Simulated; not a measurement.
# SrCl₂: phonon dispersion

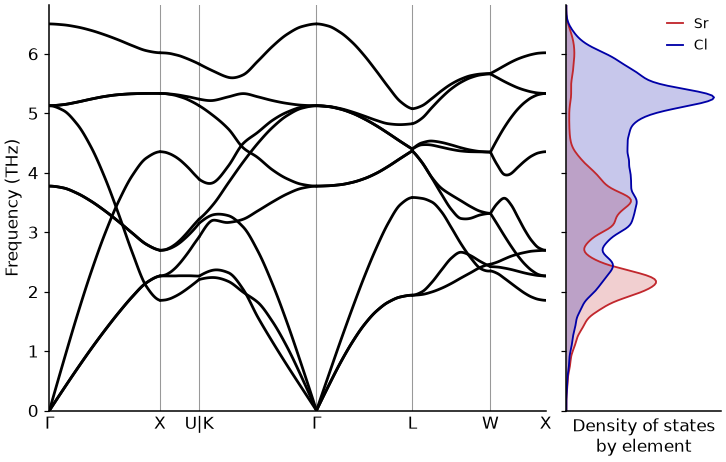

SrCl₂ in the cubic space group Fm3̄m; a = 7.039 Å. The phonons were computed with PBE in Quantum ESPRESSO and phonopy by finite displacements in a 2 × 2 × 2 supercell (a plane-wave cutoff of 544 eV and 4 × 4 × 4 k-points for the unit cell), at the computed lattice constants. The density of states beside it is slightly smoothed.

In the lowest 30 % of the frequency range Sr has 68 % of the density of states, in the highest quarter Cl has 93 %. Half of the modes lie below 3.69 THz. At 300 K the thermal energy kT corresponds to 6.25 THz; the harmonic heat capacity then reaches 97 % of the classical 3R per mole of atoms. The zero-point energy comes to 23.4 meV per atom. The LO–TO splitting is included. It puts the highest mode at Γ, approached from X, at 6.50 THz; without it all modes there would lie at 5.13 THz or below.

Measured cost of this study's runs, whether or not they are used above (PBE, SrCl2, cutoff 40 Ry), on shared hosts:

| program | run | atoms | k-mesh | supercell | hardware | wall time |
| --- | --- | --- | --- | --- | --- | --- |
| Quantum ESPRESSO's pw.x | SCF | 3 | 4×4×4 | – | 8 MPI ranks of Arm Neoverse V2 | 2.8 s |
| Quantum ESPRESSO's pw.x | cell relaxation | 3 | 6×6×6 | – | 8 MPI ranks of Arm Neoverse V2 | 18 s |
| Quantum ESPRESSO's pw.x | SCF | 3 | 8×8×8 | – | 8 MPI ranks of Arm Neoverse V2 | 7 s |
| Quantum ESPRESSO's ph.x | phonons by linear response | 3 | 8×8×8 | – | 8 MPI ranks of Arm Neoverse V2 | 2.7 min |
| Quantum ESPRESSO's pw.x | SCF | 24 in the unit cell | 2×2×2 | 2×2×2 | 4 MPI ranks of Arm Neoverse V2 | 5.3 min |

Each time is that of one step. Some steps read the files of earlier runs, which need not all be listed here.

[This study's Quantum ESPRESSO runs used version 7.5.]
